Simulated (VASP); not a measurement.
# Dynamics of Ag2O at finite temperature, part 2 of 3

Aim: follow Ag2O in time and read averages from the run. The start is a cell from a database of measured crystal structures.

VASP 6.6.1; PBE with D3(BJ); plane waves and PAW (Ag, O).

So far. Step 2 (Relax the host): The run ended after 2 ionic steps, 0.015 eV below its first step, once forces and stress met EDIFFG = -0.02.

The database entry behind the starting cell is an old determination (1922), so it need not match the best structure at ambient conditions.

## 3. Molecular dynamics

System of this step: Ag2O. The structure is cubic, space group Pn-3m (No. 224). The conventional cell has a = 4.757 Å, b = 4.757 Å, c = 4.757 Å, α = 90.00°, β = 90.00°, γ = 90.00°. Ag has 2 O at 2.06 Å nearest. Nearest to O lie 4 Ag at 2.06 Å. Farther neighbours and most contacts between anions are not listed.

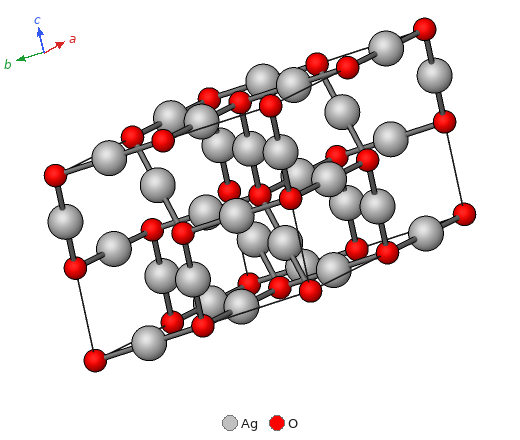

The cell of this step (silver light grey, oxygen red). Some periodic images of atoms are drawn too.

Few k-points, a looser threshold and, at fixed cell, a modest cutoff make many steps affordable, at some cost in the accuracy of forces and more in that of pressure. The electronic smearing is set to the highest ionic temperature of the stage, and to no less than 300 K.

The input, INCAR:

```
SYSTEM = Ag2O
PREC = Normal
ENCUT = 340
EDIFF = 1E-04
NELM = 120
ISMEAR = -1
SIGMA = 0.0776
LREAL = Auto
ALGO = VeryFast
GGA = PE
IVDW = 12
NBANDS = 138
LWAVE = .FALSE.
LCHARG = .FALSE.
NCORE = 4
IBRION = 0
NSW = 180
POTIM = 1
TEBEG = 300
TEEND = 900
ISYM = 0
ISIF = 2
NELMIN = 4
MAXMIX = 40
NBLOCK = 5
RANDOM_SEED = 287688 0 0
NWRITE = 1
MDALGO = 0
SMASS = -1
```

The input, POSCAR:

```
Ag2O
1.0
   -4.7565278318      4.7565278318      4.7565278318
    4.7565278318     -4.7565278318      4.7565278318
    4.7565278318      4.7565278318     -4.7565278318
Ag O
16 8
Direct
    0.5000000000      0.7500000000      0.5000000000
    0.0000000000      0.2500000000      0.5000000000
    0.0000000000      0.7500000000      0.0000000000
    0.5000000000      0.2500000000      0.0000000000
    0.5000000000      0.5000000000      0.7500000000
    0.0000000000      0.0000000000      0.7500000000
    0.0000000000      0.5000000000      0.2500000000
    0.5000000000      0.0000000000      0.2500000000
    0.7500000000      0.5000000000      0.5000000000
    0.2500000000      0.0000000000      0.5000000000
    0.2500000000      0.5000000000      0.0000000000
    0.7500000000      0.0000000000      0.0000000000
    0.2500000000      0.2500000000      0.2500000000
    0.7500000000      0.7500000000      0.2500000000
    0.7500000000      0.2500000000      0.7500000000
    0.2500000000      0.7500000000      0.7500000000
    0.5000000000      0.5000000000      0.5000000000
    0.0000000000      0.0000000000      0.5000000000
    0.0000000000      0.5000000000      0.0000000000
    0.5000000000      0.0000000000      0.0000000000
    0.0000000000      0.0000000000      0.0000000000
    0.5000000000      0.5000000000      0.0000000000
    0.5000000000      0.0000000000      0.5000000000
    0.0000000000      0.5000000000      0.5000000000
```

The input, KPOINTS:

```
Automatic mesh
0
Gamma
2 2 2
0 0 0
```

PAW data sets: Ag and O (PBE family, release 64).

Started as:

```sh
mpirun -np 4 vasp_std
```

Log:

```text
[banner, memory and clock lines left out]
running    4 mpi-ranks, on    1 nodes
 distrk:  each k-point on    4 cores,    1 groups
 distr:  one band on    4 cores,    1 groups

 POSCAR found type information on POSCAR AgO
 POSCAR found :  2 types and      24 ions
 LDA part: xc-table for (Slater+PW92), standard interpolation
 POSCAR, INCAR and KPOINTS ok, starting setup
 FFT: planning ... GRIDC
 FFT: planning ... GRID_SOFT
 FFT: planning ... GRID
 WAVECAR not read
 prediction of wavefunctions initialized - no I/O
 entering main loop
       N       E                     dE             d eps       ncg     rms          rms(c)
RMM:   1     0.209514420256E+04    0.20951E+04   -0.73613E+04  1104   0.996E+02
RMM:   2     0.502050035666E+03   -0.15931E+04   -0.17989E+04  1104   0.290E+02
RMM:   3     0.866547477174E+02   -0.41540E+03   -0.43888E+03  1104   0.130E+02
RMM:   4    -0.489958468768E+02   -0.13565E+03   -0.10486E+03  1104   0.704E+01
RMM:   5    -0.874285754059E+02   -0.38433E+02   -0.27539E+02  1104   0.349E+01
RMM:   6    -0.975087148976E+02   -0.10080E+02   -0.77194E+01  1104   0.176E+01
RMM:   7    -0.100248294034E+03   -0.27396E+01   -0.22671E+01  1104   0.913E+00
RMM:   8    -0.101056959587E+03   -0.80867E+00   -0.67871E+00  1104   0.470E+00
RMM:   9    -0.101304022138E+03   -0.24706E+00   -0.22498E+00  2228   0.245E+00
RMM:  10    -0.101375444850E+03   -0.71423E-01   -0.69701E-01  2237   0.108E+00
RMM:  11    -0.101385908032E+03   -0.10463E-01   -0.95659E-02  2252   0.480E-01
RMM:  12    -0.101388752190E+03   -0.28442E-02   -0.28709E-02  2197   0.223E-01    0.396E+01
RMM:  13    -0.880816105031E+02    0.13307E+02   -0.75885E+01  3991   0.191E+01    0.283E+01
RMM:  14    -0.863734026067E+02    0.17082E+01   -0.65064E+00  3469   0.575E+00    0.161E+01
RMM:  15    -0.861578934787E+02    0.21551E+00   -0.21154E-01  2393   0.145E+00    0.274E-01
RMM:  16    -0.861581086848E+02   -0.21521E-03   -0.58389E-03  2208   0.240E-01    0.139E-01
RMM:  17    -0.861587233550E+02   -0.61467E-03   -0.99704E-04  2043   0.984E-02    0.676E-02
RMM:  18    -0.861588341330E+02   -0.11078E-03   -0.19081E-04  1374   0.372E-02    0.260E-02
RMM:  19    -0.861588420335E+02   -0.79005E-05   -0.49436E-05  1250   0.150E-02
      1 T=   303. E= -.92800421E+02 F= -.93702230E+02 E0= -.93677154E+02  EK= 0.90181E+00 SP= 0.00E+00 SK= 0.00E+00
 bond charge predicted
       N       E                     dE             d eps       ncg     rms          rms(c)
RMM:   1    -0.861459833445E+02    0.12851E-01   -0.29483E+00  2208   0.460E+00    0.377E-01
RMM:   2    -0.861544165353E+02   -0.84332E-02   -0.11374E-01  2208   0.123E+00    0.236E-01
RMM:   3    -0.861555618694E+02   -0.11453E-02   -0.12504E-02  2208   0.347E-01    0.120E-01
RMM:   4    -0.861556480831E+02   -0.86214E-04   -0.17815E-03  2160   0.132E-01    0.507E-02
RMM:   5    -0.861556727138E+02   -0.24631E-04   -0.43125E-04  1579   0.561E-02
      2 T=   302. E= -.92800798E+02 F= -.93699063E+02 E0= -.93673985E+02  EK= 0.89827E+00 SP= 0.00E+00 SK= 0.00E+00
[... from here on, the cycles between the ionic steps are left out ...]
      4 T=   294. E= -.92801156E+02 F= -.93673760E+02 E0= -.93648664E+02  EK= 0.87260E+00 SP= 0.00E+00 SK= 0.00E+00
      7 T=   310. E= -.92674546E+02 F= -.93595177E+02 E0= -.93570023E+02  EK= 0.92063E+00 SP= 0.00E+00 SK= 0.00E+00
     10 T=   272. E= -.92674282E+02 F= -.93484418E+02 E0= -.93459185E+02  EK= 0.81014E+00 SP= 0.00E+00 SK= 0.00E+00
     13 T=   311. E= -.92442806E+02 F= -.93366510E+02 E0= -.93341189E+02  EK= 0.92370E+00 SP= 0.00E+00 SK= 0.00E+00
     16 T=   353. E= -.92227751E+02 F= -.93278211E+02 E0= -.93252810E+02  EK= 0.10505E+01 SP= 0.00E+00 SK= 0.00E+00
     19 T=   341. E= -.92226359E+02 F= -.93239264E+02 E0= -.93213800E+02  EK= 0.10129E+01 SP= 0.00E+00 SK= 0.00E+00
     22 T=   374. E= -.92147760E+02 F= -.93260624E+02 E0= -.93235126E+02  EK= 0.11129E+01 SP= 0.00E+00 SK= 0.00E+00
     25 T=   395. E= -.92147959E+02 F= -.93321541E+02 E0= -.93296038E+02  EK= 0.11736E+01 SP= 0.00E+00 SK= 0.00E+00
     28 T=   402. E= -.92195320E+02 F= -.93389285E+02 E0= -.93363789E+02  EK= 0.11940E+01 SP= 0.00E+00 SK= 0.00E+00
     31 T=   403. E= -.92237894E+02 F= -.93437004E+02 E0= -.93411505E+02  EK= 0.11991E+01 SP= 0.00E+00 SK= 0.00E+00
     34 T=   407. E= -.92237876E+02 F= -.93448419E+02 E0= -.93422883E+02  EK= 0.12105E+01 SP= 0.00E+00 SK= 0.00E+00
     37 T=   415. E= -.92185266E+02 F= -.93420171E+02 E0= -.93394541E+02  EK= 0.12349E+01 SP= 0.00E+00 SK= 0.00E+00
     40 T=   394. E= -.92185249E+02 F= -.93355753E+02 E0= -.93329960E+02  EK= 0.11705E+01 SP= 0.00E+00 SK= 0.00E+00
     43 T=   415. E= -.92028985E+02 F= -.93262294E+02 E0= -.93236263E+02  EK= 0.12333E+01 SP= 0.00E+00 SK= 0.00E+00
     46 T=   453. E= -.91807277E+02 F= -.93155036E+02 E0= -.93128711E+02  EK= 0.13478E+01 SP= 0.00E+00 SK= 0.00E+00
     49 T=   416. E= -.91805299E+02 F= -.93041322E+02 E0= -.93014650E+02  EK= 0.12360E+01 SP= 0.00E+00 SK= 0.00E+00
     52 T=   460. E= -.91577427E+02 F= -.92945848E+02 E0= -.92918831E+02  EK= 0.13684E+01 SP= 0.00E+00 SK= 0.00E+00
     55 T=   438. E= -.91577372E+02 F= -.92879642E+02 E0= -.92852304E+02  EK= 0.13023E+01 SP= 0.00E+00 SK= 0.00E+00
     58 T=   483. E= -.91420030E+02 F= -.92855204E+02 E0= -.92827594E+02  EK= 0.14352E+01 SP= 0.00E+00 SK= 0.00E+00
     61 T=   503. E= -.91372300E+02 F= -.92868709E+02 E0= -.92840881E+02  EK= 0.14964E+01 SP= 0.00E+00 SK= 0.00E+00
     64 T=   515. E= -.91372561E+02 F= -.92904876E+02 E0= -.92876859E+02  EK= 0.15323E+01 SP= 0.00E+00 SK= 0.00E+00
     67 T=   523. E= -.91383953E+02 F= -.92939944E+02 E0= -.92911740E+02  EK= 0.15560E+01 SP= 0.00E+00 SK= 0.00E+00
     70 T=   528. E= -.91384057E+02 F= -.92952378E+02 E0= -.92923954E+02  EK= 0.15683E+01 SP= 0.00E+00 SK= 0.00E+00
     73 T=   530. E= -.91353748E+02 F= -.92930652E+02 E0= -.92901949E+02  EK= 0.15769E+01 SP= 0.00E+00 SK= 0.00E+00
     76 T=   553. E= -.91229951E+02 F= -.92875010E+02 E0= -.92845966E+02  EK= 0.16451E+01 SP= 0.00E+00 SK= 0.00E+00
     79 T=   526. E= -.91229426E+02 F= -.92791853E+02 E0= -.92762406E+02  EK= 0.15624E+01 SP= 0.00E+00 SK= 0.00E+00
     82 T=   559. E= -.91034863E+02 F= -.92697503E+02 E0= -.92667627E+02  EK= 0.16626E+01 SP= 0.00E+00 SK= 0.00E+00
     85 T=   527. E= -.91034770E+02 F= -.92601265E+02 E0= -.92570954E+02  EK= 0.15665E+01 SP= 0.00E+00 SK= 0.00E+00
     88 T=   567. E= -.90826259E+02 F= -.92511102E+02 E0= -.92480382E+02  EK= 0.16848E+01 SP= 0.00E+00 SK= 0.00E+00
     91 T=   603. E= -.90634314E+02 F= -.92428023E+02 E0= -.92396948E+02  EK= 0.17937E+01 SP= 0.00E+00 SK= 0.00E+00
     94 T=   576. E= -.90633489E+02 F= -.92345460E+02 E0= -.92314081E+02  EK= 0.17120E+01 SP= 0.00E+00 SK= 0.00E+00
     97 T=   611. E= -.90449291E+02 F= -.92266373E+02 E0= -.92234752E+02  EK= 0.18171E+01 SP= 0.00E+00 SK= 0.00E+00
    100 T=   585. E= -.90449289E+02 F= -.92188935E+02 E0= -.92157113E+02  EK= 0.17396E+01 SP= 0.00E+00 SK= 0.00E+00
    103 T=   622. E= -.90272208E+02 F= -.92121115E+02 E0= -.92089114E+02  EK= 0.18489E+01 SP= 0.00E+00 SK= 0.00E+00
    106 T=   653. E= -.90125516E+02 F= -.92067874E+02 E0= -.92035693E+02  EK= 0.19424E+01 SP= 0.00E+00 SK= 0.00E+00
    109 T=   640. E= -.90125173E+02 F= -.92027303E+02 E0= -.91994916E+02  EK= 0.19021E+01 SP= 0.00E+00 SK= 0.00E+00
    112 T=   666. E= -.90012121E+02 F= -.91991540E+02 E0= -.91958915E+02  EK= 0.19794E+01 SP= 0.00E+00 SK= 0.00E+00
    115 T=   649. E= -.90012289E+02 F= -.91942787E+02 E0= -.91909893E+02  EK= 0.19305E+01 SP= 0.00E+00 SK= 0.00E+00
    118 T=   667. E= -.89879043E+02 F= -.91862831E+02 E0= -.91829655E+02  EK= 0.19838E+01 SP= 0.00E+00 SK= 0.00E+00
    121 T=   703. E= -.89650168E+02 F= -.91741177E+02 E0= -.91707726E+02  EK= 0.20910E+01 SP= 0.00E+00 SK= 0.00E+00
    124 T=   647. E= -.89648562E+02 F= -.91573422E+02 E0= -.91539699E+02  EK= 0.19249E+01 SP= 0.00E+00 SK= 0.00E+00
    127 T=   699. E= -.89308920E+02 F= -.91387709E+02 E0= -.91353727E+02  EK= 0.20788E+01 SP= 0.00E+00 SK= 0.00E+00
    130 T=   642. E= -.89308538E+02 F= -.91216054E+02 E0= -.91181836E+02  EK= 0.19075E+01 SP= 0.00E+00 SK= 0.00E+00
    133 T=   714. E= -.88980270E+02 F= -.91102625E+02 E0= -.91068243E+02  EK= 0.21224E+01 SP= 0.00E+00 SK= 0.00E+00
    136 T=   753. E= -.88823038E+02 F= -.91062697E+02 E0= -.91028292E+02  EK= 0.22397E+01 SP= 0.00E+00 SK= 0.00E+00
    139 T=   758. E= -.88823269E+02 F= -.91077273E+02 E0= -.91043017E+02  EK= 0.22540E+01 SP= 0.00E+00 SK= 0.00E+00
    142 T=   773. E= -.88808891E+02 F= -.91107794E+02 E0= -.91073819E+02  EK= 0.22989E+01 SP= 0.00E+00 SK= 0.00E+00
    145 T=   779. E= -.88808927E+02 F= -.91124594E+02 E0= -.91090922E+02  EK= 0.23157E+01 SP= 0.00E+00 SK= 0.00E+00
    148 T=   784. E= -.88785797E+02 F= -.91115572E+02 E0= -.91082091E+02  EK= 0.23298E+01 SP= 0.00E+00 SK= 0.00E+00
    151 T=   803. E= -.88693056E+02 F= -.91081364E+02 E0= -.91047876E+02  EK= 0.23883E+01 SP= 0.00E+00 SK= 0.00E+00
    154 T=   785. E= -.88692867E+02 F= -.91025583E+02 E0= -.90991868E+02  EK= 0.23327E+01 SP= 0.00E+00 SK= 0.00E+00
    157 T=   811. E= -.88540767E+02 F= -.90952514E+02 E0= -.90918410E+02  EK= 0.24117E+01 SP= 0.00E+00 SK= 0.00E+00
    160 T=   782. E= -.88540769E+02 F= -.90864309E+02 E0= -.90829751E+02  EK= 0.23235E+01 SP= 0.00E+00 SK= 0.00E+00
    163 T=   814. E= -.88344754E+02 F= -.90764784E+02 E0= -.90729819E+02  EK= 0.24200E+01 SP= 0.00E+00 SK= 0.00E+00
    166 T=   853. E= -.88124720E+02 F= -.90661678E+02 E0= -.90626442E+02  EK= 0.25370E+01 SP= 0.00E+00 SK= 0.00E+00
    169 T=   821. E= -.88123786E+02 F= -.90563351E+02 E0= -.90528016E+02  EK= 0.24396E+01 SP= 0.00E+00 SK= 0.00E+00
    172 T=   862. E= -.87921773E+02 F= -.90485008E+02 E0= -.90449750E+02  EK= 0.25632E+01 SP= 0.00E+00 SK= 0.00E+00
    175 T=   845. E= -.87921737E+02 F= -.90434820E+02 E0= -.90399780E+02  EK= 0.25131E+01 SP= 0.00E+00 SK= 0.00E+00
    178 T=   884. E= -.87789656E+02 F= -.90418795E+02 E0= -.90384073E+02  EK= 0.26291E+01 SP= 0.00E+00 SK= 0.00E+00
    179 T=   885. E= -.87789604E+02 F= -.90420840E+02 E0= -.90386241E+02  EK= 0.26312E+01 SP= 0.00E+00 SK= 0.00E+00
Information: wavefunction orthogonal band  138  0.8978
Information: wavefunction orthogonal band  137  0.8708
Information: wavefunction orthogonal band  137  0.8478
Information: wavefunction orthogonal band  138  0.8889
 bond charge predicted
 prediction of wavefunctions
       N       E                     dE             d eps       ncg     rms          rms(c)
RMM:   1    -0.828803051136E+02   -0.57143E-02   -0.37043E-03  2150   0.965E-02    0.613E-03
RMM:   2    -0.828803320913E+02   -0.26978E-04   -0.38479E-04  1517   0.356E-02    0.159E-03
RMM:   3    -0.828803385221E+02   -0.64308E-05   -0.65936E-05  1205   0.141E-02    0.121E-03
RMM:   4    -0.828803395890E+02   -0.10669E-05   -0.10751E-05   663   0.681E-03
    180 T=   887. E= -.87789604E+02 F= -.90426593E+02 E0= -.90392122E+02  EK= 0.26370E+01 SP= 0.00E+00 SK= 0.00E+00
Information: wavefunction orthogonal band  136  0.8633
Information: wavefunction orthogonal band  136  0.8693
Information: wavefunction orthogonal band  135  0.8989
Information: wavefunction orthogonal band  137  0.8713
 bond charge predicted
 prediction of wavefunctions
 wavefunctions rotated
```

Run time: 40 min. Hardware: 4 MPI ranks of Intel Xeon Platinum 8259CL at 2.50GHz (Skylake/Cascade Lake), shared host; peak memory 1.1 GiB; 2.6 h of CPU time.

Parts of OUTCAR (step 3):

```text
 Found      8 irreducible k-points:

   k-points           NKPTS =      8   k-points in BZ     NKDIM =      8   number of bands    NBANDS=    138

   dimension x,y,z NGX =    40 NGY =   40 NGZ =   40
   dimension x,y,z NGXF=    80 NGYF=   80 NGZF=   80

   ENCUT  =  340.0 eV  24.99 Ry    5.00 a.u.  12.39 12.39 12.39*2*pi/ulx,y,z

   NELECT =     224.0000    total number of electrons

 Edisp (eV)   -7.54625

 E-fermi :   4.1864

 k-point     1 :       0.0000    0.0000    0.0000
  band No.  band energies     occupation
    ...
    109       3.7612      1.99169
    110       3.8375      1.97794
    111       3.9576      1.90031
    112       3.9877      1.85657
    113       4.1147      1.43167
    114       5.7782      0.00000
    115       5.9577      0.00000
    116       6.0708      0.00000
    117       6.2291      0.00000
    118       6.4193      0.00000
    ...

 k-point     2 :       0.5000    0.0000    0.0000
  band No.  band energies     occupation
    ...
    108       3.6505      1.99800
    109       3.6599      1.99774
    110       3.7191      1.99516
    111       3.7912      1.98779
    112       4.0324      1.75830
    113       5.0316      0.00004
    114       5.1235      0.00001
    115       5.9420      0.00000
    116       6.1402      0.00000
    117       6.3926      0.00000
    ...

 Edisp (eV)   -7.54625

  Total     -24.87198   -22.61381   -22.28650     0.95772     2.10876    -1.45241
  in kB     -92.57439   -84.16939   -82.95113     3.56466     7.84887    -5.40590
  external pressure =      -86.56 kB  Pullay stress =        0.00 kB

  energy-cutoff  :      340.00
  volume of cell :      430.46
      direct lattice vectors                 reciprocal lattice vectors
    -4.756527832  4.756527832  4.756527832     0.000000000  0.105118695  0.105118695
     4.756527832 -4.756527832  4.756527832     0.105118695  0.000000000  0.105118695
     4.756527832  4.756527832 -4.756527832     0.105118695  0.105118695  0.000000000

 POSITION                                       TOTAL-FORCE (eV/Angst)
 -----------------------------------------------------------------------------------
      3.64399      1.26330      3.46072        -1.219595      0.960641     -0.914254
     -0.76227      5.71771      3.53116        -0.569870      0.244705      0.210935
      3.82683     -3.42658      3.96635         0.402292     -0.518307     -0.302909
     -1.50457      1.77306      3.96666         0.876566     -1.995180     -0.735032
      3.38607      3.53406      0.66330        -0.392707     -0.448639      0.799203
      3.39370      2.95109      5.98858        -0.520883     -0.456512      0.751210
     -1.29382      3.35225      5.92912         1.376841      2.234623     -0.205576
      3.38587     -0.57603      5.72946        -0.681832     -0.909181      1.136434
      1.24660      3.69108      3.84927         0.071348      0.039693      0.112096
      5.66570     -1.05393      2.88583         0.883907     -0.870902     -0.304956
      1.58289     -1.09104      3.23553        -1.116753      0.609298      0.969455
      0.80583      8.01051     -0.73256         0.351147      0.626480     -0.152753
      1.10216      1.14061      1.49711        -0.339869     -0.240237     -0.057847
      0.92614      0.74755      5.90761        -0.048669      0.377301     -0.027859
      1.26191      5.53751      1.32914        -0.130068      0.104707     -0.389078
      6.63431      1.74299      1.00333        -1.202636     -0.701657      0.105271
      2.20033      2.54078      2.44654         1.461052      0.158434     -0.573328
     -2.54162      6.55515      2.61599        -0.442541     -0.012520     -0.613642
      2.54105      6.79502      2.39243         0.204467     -1.132702      0.708660
     -2.25392      3.01201      2.51051        -0.616294      1.013256      0.195043
      4.47611      4.60563     -4.05155         0.429773      0.457510     -1.054921
      4.60392      4.67362     -0.57908         0.222353      0.475875      0.411385
      4.82316     -0.00197      4.48102         1.370237      0.249724     -0.191500
      5.13906      0.23461      0.44684        -0.349908     -0.307597      0.122851
 -----------------------------------------------------------------------------------
    total drift:                                0.018356     -0.041186     -0.001113

  FREE ENERGIE OF THE ION-ELECTRON SYSTEM (eV)
  ---------------------------------------------------
  free  energy   TOTEN  =       -90.4265931423 eV

  energy  without entropy=      -90.3576503286  energy(sigma->0) =      -90.39212174

[... 7 further parts left out ...]
```

CONTCAR:

```
Ag2O
   1.00000000000000
    -4.7565278317999997    4.7565278317999997    4.7565278317999997
     4.7565278317999997   -4.7565278317999997    4.7565278317999997
     4.7565278317999997    4.7565278317999997   -4.7565278317999997
  Ag              O
    16     8
Direct
     0.4965829965395965    0.7468376762279806    0.5158475465243161
     0.9722294645121446    0.2910619027286790    0.5209096470563050
     0.0567407604419779    0.8192089319245663    0.0420739479620152
     0.6033515637080513    0.2588115344956662    0.0282230964963243
     0.4412203647468156    0.4256644750917820    0.7274346537739974
     0.9397256645557639    0.9862526217649131    0.6669554292537092
     0.9756460514943945    0.4872570128275241    0.2163794902215210
     0.5417216646487384    0.9581917264849754    0.2953673320898938
     0.7926318485452595    0.5356716539836653    0.5190421120876174
     0.1925669290419179    0.8989256796005999    0.4847833916985346
     0.2254260659572446    0.5065059601406768    0.0517019597030385
     0.7650480563618456    0.0077017232276547    0.9267622702975850
     0.2772738542240988    0.2732321795420497    0.2357578124857143
     0.6995818064391771    0.7183547339181043    0.1759362427695956
     0.7218134872908791    0.2723678796217360    0.7147461333533557
     0.2886891076472183    0.8028584619259662    0.8806100302433711
     0.5242611301938177    0.4884728834731801    0.4983790624646010
     0.9640590035097393    0.0078183806337856    0.4218978269755830
     0.9657721237413394    0.5186007547155572    0.9813954698897666
     0.5805208167192183    0.0269730114690291    0.0796898120332064
     0.0582437645461549    0.0446286477266060    0.9546606746982241
     0.4304123949943666    0.4230855372583453    0.9752425528432620
     0.4708323614100375    0.9780438047417795    0.5067972770946175
     0.0716325832490098    0.5871824030790129    0.5648733074288292
```

[end of part 2 of 3]

[Lines on the potential files, build, host, timing and source positions are cut from VASP's logs without a mark.]

[Logs are printed without paths, hosts, clocks, repeated set-up lines and the standing remarks that a program may print on its own settings, such as how far it seeks lower states.]

[Hosts, paths, dates, database ids (printed as entryN), source tags and the programs' standing remarks are cut or masked in the printed files.]

[Runs that stopped without an error message from VASP are left out.]
